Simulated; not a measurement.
System: K$_{2}$NiO$_{2}$, space group I4/mmm (No. 139), 10 atoms in the cell.

```
K Ni O
1.0
     0.00000    0.00000   12.83741
    -3.95250    3.95250    0.00000
     1.97625    1.97625   -6.41871
K Ni O
4 2 4
Direct
  0.15740 0.50000 0.00000
  0.65740 0.00000 0.00000
  0.34260 0.00000 0.00000
  0.84260 0.50000 0.00000
  0.00000 0.00000 0.00000
  0.50000 0.50000 0.00000
  0.36860 0.50000 0.00000
  0.86860 0.00000 0.00000
  0.13140 0.00000 0.00000
  0.63140 0.50000 0.00000
```

Computed with an electronic-structure code: DFT with r2SCAN, PAW plane waves, spin-polarised, 4×3×8 k mesh, 500 eV cutoff, Fermi-Dirac smearing of 0.08 eV.

What does the calculation give for the electronic structure?

There is a gap; over the k points computed it is 1.89 eV. By projected weight, the top eV of the valence band is Ni (70 %) and O (30 %); the bottom eV of the conduction band is Ni (65 %) and O (35 %). The upper group of valence states starts about 2.5 eV under the valence-band top (which lies at −0.9 eV on this axis), with a gap beneath it; it holds about 32 electrons a cell.

Gaps of Fe, Co and Ni magnets come out somewhat low on these PAW datasets. The run kept no symmetry, so the electronic state (orbital or magnetic order) can be less symmetric than the lattice.

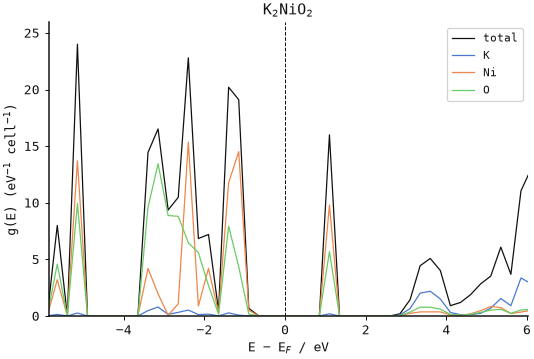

Density of states. Energies are counted from the Fermi level. The partial curves are projected on Löwdin-orthogonalised atomic shells; they sum to less than the total at higher energies, where shells without a projector contribute.

Timing: the run behind this (10 atoms in its input) needed 3.8 min of wall time on 2 threads (processor not recorded). The program was a development build.
